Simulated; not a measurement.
## EuGe3Ir: Hubbard U from linear response

Aim: a Hubbard U for Eu in EuGe3Ir from linear response.

Program: an electronic-structure code. Level of theory: functionals named at each step; plane waves, U on orthogonalised atomic orbitals unless named otherwise, collinear spin, no spin–orbit coupling. Results are calculated unless marked as measured.

**1. The starting structure**

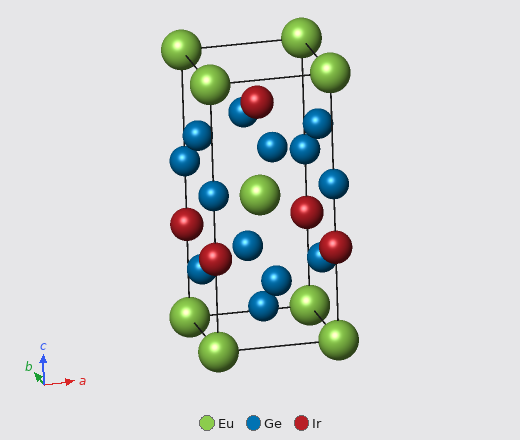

Start, viewed slightly off an axis; europium green, germanium blue, iridium red. This picture shows the conventional cell, with its axes. Some periodic images of atoms are drawn too.

The cell comes from a database of computed structures, and need not be the one that the compound takes in experiment.

**2. The magnetic state**

The response depends on the magnetic state, so a state is chosen first, with a typed U.

2 starts were run under PBE with U = 6.12 eV on Eu f, ortho-atomic projectors; the lowest per atom is taken, and its run is shown. Energies are taken at zero occupation width.

Contents of input.yaml:

```yaml
crystal:
  lattice:
    - [-4.472308, 4.472308, 10.134746]
    - [0.0, 0.0, 10.134746]
    - [0.0, 4.472308, 0.0]
  atoms:
    - { symbol: Eu, position: [0.0, 0.000351, 0.0], spin: 7.0 }
    - { symbol: Eu, position: [0.5, 0.000351, 0.0], spin: -7.0 }
    - { symbol: Ge, position: [0.5, 0.745076, 0.5] }
    - { symbol: Ge, position: [0.0, 0.745076, 0.5] }
    - { symbol: Ge, position: [0.0, 0.245076, 0.5] }
    - { symbol: Ge, position: [0.5, 0.245076, 0.5] }
    - { symbol: Ge, position: [0.0, 0.584381, 0.0] }
    - { symbol: Ge, position: [0.5, 0.584381, 0.0] }
    - { symbol: Ir, position: [0.0, 0.347716, 0.0] }
    - { symbol: Ir, position: [0.5, 0.347716, 0.0] }
magnetization:
  spin_polarized: true
kpoints:
  mp_grid: { grid: [9, 9, 9] }
hamiltonian:
  xc: pbe
  hubbard:
    sites: [{ species: Eu, l: f, u_eff: 6.12 }]
    projectors: ortho-atomic
scf:
  occupations: { method: fermi_dirac, width: 0.1 }
output:
  eigenvalues: true
  write_density: true
  write_potential: true
  elf: true
  volumetric_format: npy
```

Launch:

```bash
dft run input.yaml --threads 4 --pin off --max-ram 8192MiB --backend cpu --events-out ev --progress --plain --runs-dir out
```

Numbers of over 12 decimals in the logs are rounded to 6 here.

The log of the run:

```text
Engine: dft, aarch64-unknown-linux-gnu
Pseudopotentials: kind: paw
Pseudopotential: Eu, paw, valence charge 17, recommended cutoff 420 eV (normal), Eu.paw
Pseudopotential: Ge, paw, valence charge 14, recommended cutoff 420 eV (normal), Ge.paw
Pseudopotential: Ir, paw, valence charge 17, recommended cutoff 420 eV (normal), Ir.paw
Functional definition: PBE
  parameter kappa = 0.804
  parameter beta = 0.066725
  exchange = pbe_x(kappa = kappa, mu = beta*pi^2/3)
  correlation = pbe_c(beta = beta)
Crystal: 10 atoms, lattice volume = 202.711 Å³
Basis set: ecut = 420 eV, 3985 PW (Γ)
Bands: 100, of which v1, the nominal top of the filled ones, is band 76 counted from 1 (75 counted from 0)
Symmetry: 8 space group operations
Space group: P4mm (ITA 99), of the structure as read, at distance tolerance 5.9e-5 Å
Magnetic group: BNS 99.170 (UNI 830), of the structure as read, at distance tolerance 5.9e-5 Å
k-points: 75 of 729 (time reversal used)
Non-local potential: Eu, projectors of the file, l = 0: 3, l = 1: 2, l = 2: 2, l = 3: 3
Non-local potential: Ge, projectors of the file, l = 0: 2, l = 1: 2, l = 2: 3, l = 3: 1
Non-local potential: Ir, projectors of the file, l = 0: 3, l = 1: 2, l = 2: 2, l = 3: 1
PAW form: soft (Blöchl's): semilocal exchange-correlation on the pseudo side does not see the compensation charge
PAW one-centre angular grid: Eu, 590 points (default); XC on 64 Gauss nodes
PAW one-centre angular grid: Ge, 590 points (default); XC on 64 Gauss nodes
PAW one-centre angular grid: Ir, 590 points (default); XC on 64 Gauss nodes
[...]
Spin contamination: 7.0185 ħ² per cell (⟨S²⟩ above its minimum at these occupations)
Per-site moments (μB) at R_I (Å): [(6.916055, 1.350963), (-6.916056, 1.350963), (-0.00534242, 1.017334), (0.00534239, 1.017334), (-0.00534242, 1.017334), (0.00534239, 1.017334), (0.00492072, 0.989398), (-0.00492077, 0.989398), (0.00227116, 0.989398), (-0.00227123, 0.989398)]
Free energy (F): -67178.641312 eV
Harris-Foulkes:  -67178.641312 eV  (|F-HF|=1.68e-8)
Internal energy: -67178.527567 eV  (E = F + TS)
E sigma→0 (E₀):  -67178.584440 eV
Entropy (-TS):   -0.113745 eV (-11.375 meV/atom)
Fermi energy:    13.247515 eV
--- Per-component energies (eV) ---
  E_band       = -989.900879
  E_kinetic    = 2618.895605
  E_local      = -20039.456950  (includes V_loc(G=0)·N_el)
  E_nonlocal   = 3611.790999
  E_hartree    = 8521.179045
  E_xc         = -1346.266761
  E_vxc        = -1396.984381  (∫ρ·V_xc dr)
  E_hubbard    = 0.467331  (on-site DFT+U / exact-exchange correction)
  E_vhub       = -41.559710  (the Hubbard potential's part of the band-sum identity)
  E_paw        = -43344.015385  (= ΣΔE_a)
  E_vpaw       = -2784.954782  (= ΣTr[D̂ρ^β])
  E_aug_tail   = 0.002142  (compensation charges beyond the density's cutoff)
  E_ewald      = -17201.123594
  E_smearing   = -0.113745  (= −TS)
  E_closure    = 0.000000  (closes the sum)
  Σ components = -67178.641312   (vs F -67178.641312, Δ=0.00e0)
--- Band table (eV; the first three rows and the last of 150) ---
  k-point 0 ↑: bands = [... 72 lower, 12.2700, 12.2700, 13.1271, 13.8950, 13.8950, 14.8312, 15.1848, 15.1848, ... 20 higher]
  k-point 1 ↑: bands = [... 72 lower, 12.4476, 12.5361, 12.8706, 13.4140, 13.7324, 14.5568, 14.6921, 15.2781, ... 20 higher]
  k-point 2 ↑: bands = [... 72 lower, 12.1529, 12.6758, 13.0314, 13.1405, 13.8831, 13.8893, 13.9760, 15.1675, ... 20 higher]
  k-point 74 ↓: bands = [... 72 lower, 11.9851, 11.9929, 12.3402, 14.6146, 14.6146, 14.8345, 14.8974, 14.8974, ... 20 higher]
Occupation matrices written to <dir>
[key lines of the parts left out:]
SCF converged after 18 iterations (10 of them in the search for the orbital order of the open f shells)
Magnetization: -0.0000 μB (76.0000 up, 76.0000 down)
```

Elapsed: 5.9 min, on 4 threads of Arm Neoverse V1, shared host; peak memory 3 GiB.

Reading the cycles: dr2 is the Hartree energy of the density residual (eV), the measure of convergence; HF is the Harris–Foulkes estimate of the energy, which meets the free energy F at convergence.

| start | atoms | final state | energy (meV an atom) |
| --- | --- | --- | --- |
| parallel + | 5 | ferromagnetic | 0.5 |
| compensated q=(1/2,1/2,1/2) +− | 10 | antiferromagnetic | 0.0 |

Spin moment in the sphere by atom:

| atom | spin moment in the sphere (μB) |
| --- | --- |
| Eu1 | 6.92 |
| Eu2 | -6.92 |
| Ge3 | -0.01 |
| Ge4 | 0.01 |
| Ge5 | -0.01 |
| Ge6 | 0.01 |
| Ge7 | 0.00 |
| Ge8 | 0.00 |
| Ir9 | 0.00 |
| Ir10 | 0.00 |

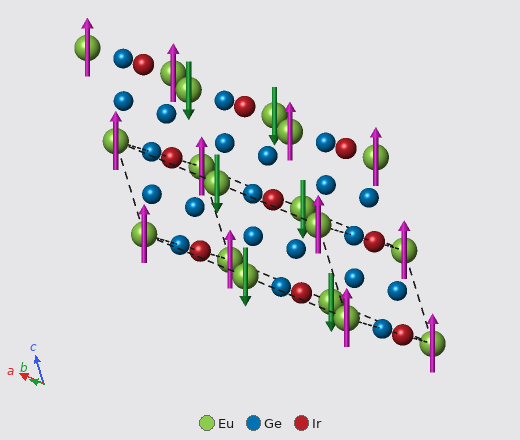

Spin moment in the sphere as arrows, the longest 6.92 μB. Up and down stand for the sign. Arrows give size and sign along the axis of quantisation, drawn up and down the page. The two directions have two colours. 1×1×2 cells are drawn. Some periodic images of atoms are drawn too.

Spin density of the compensated q=(1/2,1/2,1/2) +− start:

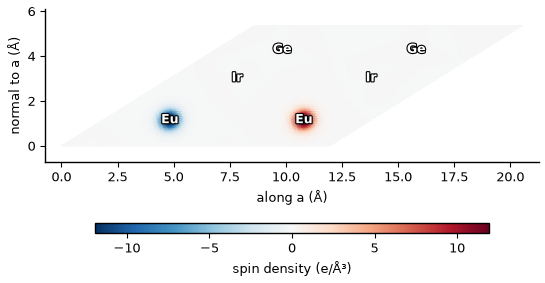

Spin density in the ab plane at fractional z = 0.000, with atoms of Eu and Ge and Ir within 0.2 Å of it. The map starts off the cell's origin, so that atoms lie inside it.

**3. PBE**

A run without U, to see what the plain functional makes of this start.

Changes to input.yaml since step 2:

```diff
@@ -6,4 +6,4 @@
   atoms:
-    - { symbol: Eu, position: [0.0, 0.000351, 0.0], spin: 7.0 }
-    - { symbol: Eu, position: [0.5, 0.000351, 0.0], spin: -7.0 }
+    - { symbol: Eu, position: [0.0, 0.000351, 0.0], spin: 7.6 }
+    - { symbol: Eu, position: [0.5, 0.000351, 0.0], spin: -7.6 }
     - { symbol: Ge, position: [0.5, 0.745076, 0.5] }
@@ -19,8 +19,5 @@
 kpoints:
-  mp_grid: { grid: [9, 9, 9] }
+  mp_grid: { grid: [10, 10, 10] }
 hamiltonian:
   xc: pbe
-  hubbard:
-    sites: [{ species: Eu, l: f, u_eff: 6.12 }]
-    projectors: ortho-atomic
 scf:
@@ -29,5 +26 @@
   eigenvalues: true
-  write_density: true
-  write_potential: true
-  elf: true
-  volumetric_format: npy
```

The log of the run:

```text
Warning: where an SCF of this run starts from atoms to list the orders of its open shells, Eu (site 0, from 0) starts with 6.32 μB on its 4f shell and 0.68 μB on its 5d shell, in the place of the 7.60 μB that the deck gives it: its open shells can hold no more by Hund's first rule. To start from spheres of the given moment, type scf.initial_density.shell_occupations: []
[...]
basis.fft_grid_basis auto: the FFT boxes are laid along the combinations [[1, -1, -1], [0, 1, 0], [0, 0, 1]] of the cell's own vectors, 4.472, 10.135 and 4.472 Å long. The dense box has 30×72×30 points. Along the cell's own vectors, as sized, it would have 80×72×30, 2.67 times as many. basis.fft_grid_basis: typed keeps the cell's own vectors: state it where this run's energies or levels are differenced outside the engine with another run's, or held beside a run that keeps those vectors.
[...]
Crystal: 10 atoms, lattice volume = 202.711 Å³
Basis set: ecut = 420 eV, 3985 PW (Γ), FFT grids on a1−a2−a3, a2, a3
Bands: 101, of which v1, the nominal top of the filled ones, is band 76 counted from 1 (75 counted from 0)
Symmetry: 8 space group operations
[...]
k-points: 126 of 1000 (time reversal used)
[...]
Starting moments: Σ|m| = 15.2 μB on 2 of 10 sites
[...]
SCF iter   1: F=—  HF=-67179.586389 eV  |F-HF|=—  |Δ(HF+E_count)|=         —  Δρ=2.44e-2 (↑2.44e-2 ↓2.44e-2)  dr2=6.05e0  dr2_m=4.91e-1  M=0.000 μB ∫|m|=13.458 μB  β_m=0.30  ethr=3.10e-3  ⟨swp⟩=5.5  Hψ=42526  notcnv=0  defer=451
[...]
SCF iter  15: F=-67179.650707 eV  HF=-67179.650707 eV  |F-HF|=5.24e-8  |Δ(HF+E_count)|=   6.05e-9  Δρ=3.16e-6 (↑3.16e-6 ↓3.16e-6)  dr2=4.89e-8  dr2_m=9.05e-9  M=0.000 μB ∫|m|=13.848 μB  ethr=2.59e-12  ⟨swp⟩=9.8  Hψ=58990  notcnv=0
SCF 1 converged in 15 iterations: F = -67179.650707 eV  dr2 = 4.89e-8
[...]
SCF converged after 15 iterations
Magnetization: 0.0000 μB (76.0000 up, 76.0000 down)
Absolute magnetization: 13.8506 μB (∫|ρ↑−ρ↓|, with the PAW one-centre terms)
[...]
Per-site moments (μB) at R_I (Å): [(6.690570, 1.350963), (-6.690570, 1.350963), (-0.00595925, 1.017334), (0.00595925, 1.017334), (-0.00595925, 1.017334), (0.00595925, 1.017334), (0.0045076, 0.989398), (-0.0045076, 0.989398), (-0.00118799, 0.989398), (0.00118799, 0.989398)]
Free energy (F): -67179.650707 eV
[...]
Internal energy: -67179.421492 eV  (E = F + TS)
E sigma→0 (E₀):  -67179.536099 eV
Entropy (-TS):   -0.229214 eV (-22.921 meV/atom)
Fermi energy:    13.422714 eV
[...]
--- Band table (eV; the first three rows and the last of 252) ---
  k-point 0 ↑: bands = [... 72 lower, 13.0082, 13.0694, 13.1813, 13.9647, 13.9647, 14.8053, 15.0398, 15.0398, ... 21 higher]
  k-point 1 ↑: bands = [... 72 lower, 13.0337, 13.0846, 13.2268, 13.5886, 13.7221, 14.5844, 14.7261, 15.1872, ... 21 higher]
  k-point 2 ↑: bands = [... 72 lower, 13.0173, 13.0284, 13.2847, 13.4402, 13.7319, 13.9462, 14.0394, 15.0295, ... 21 higher]
  k-point 125 ↓: bands = [... 72 lower, 12.9935, 12.9935, 12.9984, 13.0239, 13.0269, 15.0900, 15.3361, 16.6444, ... 21 higher]
```

Elapsed: 3.1 min, on 4 threads; peak memory 2.8 GiB.

Numbers from this step:

| Quantity | Value |
| --- | --- |
| magnetization | 0 μB |
| final state | antiferromagnetic |
| largest moment | 6.691 μB |

**4. PBE, one cell**

The cheapest recipe shifts the site in the one cell.

Changes to input.yaml since step 3:

```diff
@@ -19,5 +19,8 @@
 kpoints:
-  mp_grid: { grid: [10, 10, 10] }
+  mp_grid: { grid: [9, 9, 9] }
 hamiltonian:
   xc: pbe
+  hubbard:
+    sites: [{ species: Eu, l: f, u_eff: linear-response }]
+    projectors: ortho-atomic
 scf:
```

The log of the run:

```text
[...]
davidson cushion auto → off  (block headroom 25 ≥ Hubbard manifold empty extent 8; pin scf.eigensolver.cushion to override)
LR-U cycle 1: input U_eff = [0.000, 0.000] eV
Crystal: 10 atoms, lattice volume = 202.711 Å³
Basis set: ecut = 420 eV, 3985 PW (Γ), FFT grids on a1−a2−a3, a2, a3
Bands: 101, of which v1, the nominal top of the filled ones, is band 76 counted from 1 (75 counted from 0)
Symmetry: 8 space group operations
[...]
k-points: 75 of 729 (time reversal used)
[...]
Starting moments: Σ|m| = 15.2 μB on 2 of 10 sites
[...]
SCF iter  10: F=—  HF=-67179.597149 eV  |F-HF|=—  |Δ(HF+E_count)|=   6.00e-2  Δρ=2.71e-3 (↑2.71e-3 ↓2.71e-3)  dr2=2.76e-2  dr2_m=7.54e-3  M=0.000 μB ∫|m|=13.785 μB  β_m=0.30  ethr=6.33e-6  ⟨swp⟩=4.0  Hψ=16415  notcnv=0  defer=3
[...]
spin-set hold released at iteration 10 (site moments contracting): the magnetisation degrees of freedom join the quasi-Newton model from the next iteration; the mixer history was flushed
SCF iter  11: F=—  HF=-67179.628265 eV  |F-HF|=—  |Δ(HF+E_count)|=   3.11e-2  Δρ=4.36e-3 (↑4.36e-3 ↓4.36e-3)  dr2=9.08e-2  dr2_m=1.63e-2  M=0.000 μB ∫|m|=13.956 μB  β_m=0.26  ethr=6.33e-6  ⟨swp⟩=4.0  Hψ=16386  notcnv=0  recentre
[...]
SCF iter  23: F=-67179.649822 eV  HF=-67179.649822 eV  |F-HF|=2.91e-11  |Δ(HF+E_count)|=  1.46e-11  Δρ=3.55e-8 (↑3.55e-8 ↓3.55e-8)  dr2=7.25e-12  dr2_m=9.60e-13  M=0.000 μB ∫|m|=13.846 μB  ethr=3.14e-12 (applied; sched 1.00e-12)  ⟨swp⟩=2.0  Hψ=13394  notcnv=0
SCF 1 converged in 23 iterations: F = -67179.649822 eV  dr2 = 7.25e-12
[...]
Starting moments: Σ|m| = 15.2 μB on 2 of 10 sites; this step starts from the density that it was given
[...]
the translation (0.5, 0, 0) carries every atom to within crystal.symmetry.tolerance of an atom of its element with the starting moment reversed, but both spin channels are solved: the Hamiltonian holds a term that the translation does not carry onto itself
[...]
SCF 2 converged in 17 iterations: F = -67179.565647 eV  dr2 = 6.55e-12
[...]
SCF 3 converged in 17 iterations: F = -67179.734016 eV  dr2 = 1.90e-13
[...]
LR-U cycle 1: largest |computed − input| of the U and V asked for = 7.2695 eV
LR-U result after 1 cycle(s), on one cell, whose images are shifted too, at d_alpha = 0.0125 eV:
  orbit [0]: n₀ = 6.7348, χ₀ = -1.0751 eV⁻¹, χ = -0.1218 eV⁻¹, U = 7.269 eV, projected Ū = 7.269 eV over the magnetic orbit of site 0 (written back: yes)
[...]
Signs of the perturbation — the screened responses to the two lie 0.02 % off their mean on orbit [0]
[...]
SCF 4 converged in 14 iterations: F = -67178.561774 eV  dr2 = 3.14e-8
SCF converged after 14 iterations
Magnetization: 0.0000 μB (76.0000 up, 76.0000 down)
Absolute magnetization: 14.3203 μB (∫|ρ↑−ρ↓|, with the PAW one-centre terms)
[...]
Per-site moments (μB) at R_I (Å): [(6.930850, 1.350963), (-6.930850, 1.350963), (-0.00512078, 1.017334), (0.00512078, 1.017334), (-0.00512078, 1.017334), (0.00512078, 1.017334), (0.00492911, 0.989398), (-0.00492911, 0.989398), (0.00290458, 0.989398), (-0.00290458, 0.989398)]
Free energy (F): -67178.561774 eV
[...]
Internal energy: -67178.448629 eV  (E = F + TS)
E sigma→0 (E₀):  -67178.505201 eV
Entropy (-TS):   -0.113145 eV (-11.314 meV/atom)
Fermi energy:    13.238315 eV
[...]
--- Band table (eV; the first three rows and the last of 150) ---
  k-point 0 ↑: bands = [... 72 lower, 12.2642, 12.2642, 13.1243, 13.8841, 13.8841, 14.8335, 15.1937, 15.1937, ... 21 higher]
  k-point 1 ↑: bands = [... 72 lower, 12.4302, 12.5195, 12.8522, 13.4013, 13.7282, 14.5594, 14.6925, 15.2813, ... 21 higher]
  k-point 2 ↑: bands = [... 72 lower, 12.1378, 12.6640, 13.0180, 13.1320, 13.8793, 13.8818, 13.9706, 15.1743, ... 21 higher]
  k-point 74 ↓: bands = [... 72 lower, 11.8401, 11.9460, 12.3064, 14.6144, 14.6144, 14.8383, 14.8957, 14.8957, ... 21 higher]
Occupation matrices written to <dir>
```

The job ended after 12 min (4 threads; peak memory 3.1 GiB; 47 min of CPU time).

Bare and screened response, and U:

```csv
site,electrons,χ₀ (1/eV),χ (1/eV),U (eV)
Eu1,6.735,-1.075,-0.1218,7.27
Eu2,6.735,-1.075,-0.1218,7.27
```

For Eu1 the on-site elements alone give 1/χ₀ − 1/χ = 7.28 eV, the inverses of the full matrices 7.19 eV, and the program reports 7.27 eV, after an interpolation towards a dense mesh that it makes on unshifted meshes and on single cells of several shells. The state, moments and gap printed next belong to the closing SCF at this U.

Read from the output:

| Quantity | Value |
| --- | --- |
| magnetization | 0 μB |
| final state | antiferromagnetic |
| largest moment | 6.931 μB |

U on Eu is 7.27 eV. All images of the site are shifted together here, so the value is not converged.

(Part 1 of 2 ends here.)

[Logs and program files are shortened in this print: banners, set-up blocks, solver, clock and traceback lines can be left out without a mark of their own.]

[Logs are printed without paths, hosts, clocks, repeated set-up lines and the standing remarks that a program may print on its own settings, such as how far it seeks lower states.]

[Hosts, paths, dates, database ids (printed as entryN), source tags and the programs' standing remarks are cut or masked in the printed files.]

[Where a cell is said to come from a database of computed structures, the database is the Materials Project.]
